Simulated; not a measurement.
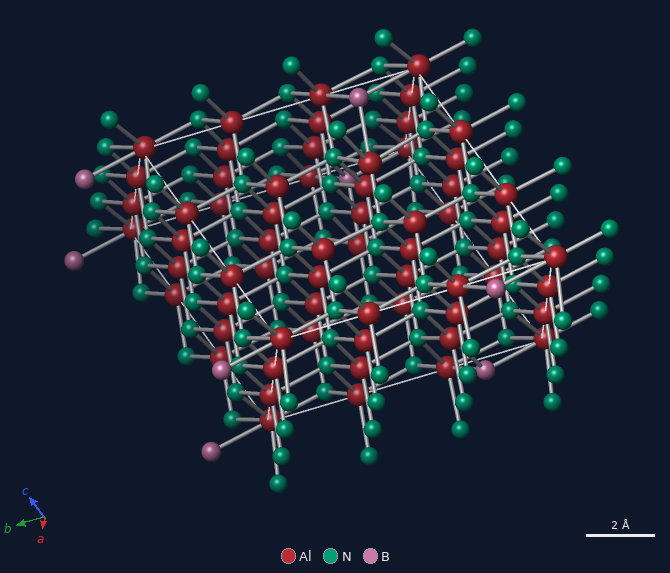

A ball-and-stick rendering, viewed from a general direction. The simulation cell is drawn as a box. Some neighbours outside the box are added. Cell: a = 9.341 Å, b = 9.341 Å, c = 9.341 Å, α = 60.00°, β = 60.00°, γ = 60.00°.

What structure is drawn here?

Chemical formula Al₂₇BN₂₇. The atoms follow space group F-43m (No. 216); the Bravais lattice is face-centred cubic. With Z = 1, the cell contains 27 Al, 1 B, 27 N. The neighbours of N are four Al in a tetrahedral arrangement at about 1.8 to 2.0 Å. Each B has four Al in a tetrahedral arrangement at about 2.0 Å. The numbers of neighbours within bonding distance are Al 4 to 5 (mean 4.1). The bonds build a three-dimensional framework.

Its origin is a structure listed in the Materials Project, repeated into a supercell with a point defect put in. The atoms were relaxed in a fixed cell with the program, DFT PBE, scalar-relativistic, plane waves, PAW.

Cost: the PBE relaxation behind this (55 atoms in its input) took 19 s of wall time on 4 threads of Arm Neoverse N1, with a peak memory of 0.67 GiB. The host was shared, so the time is rough. The program was a development build.
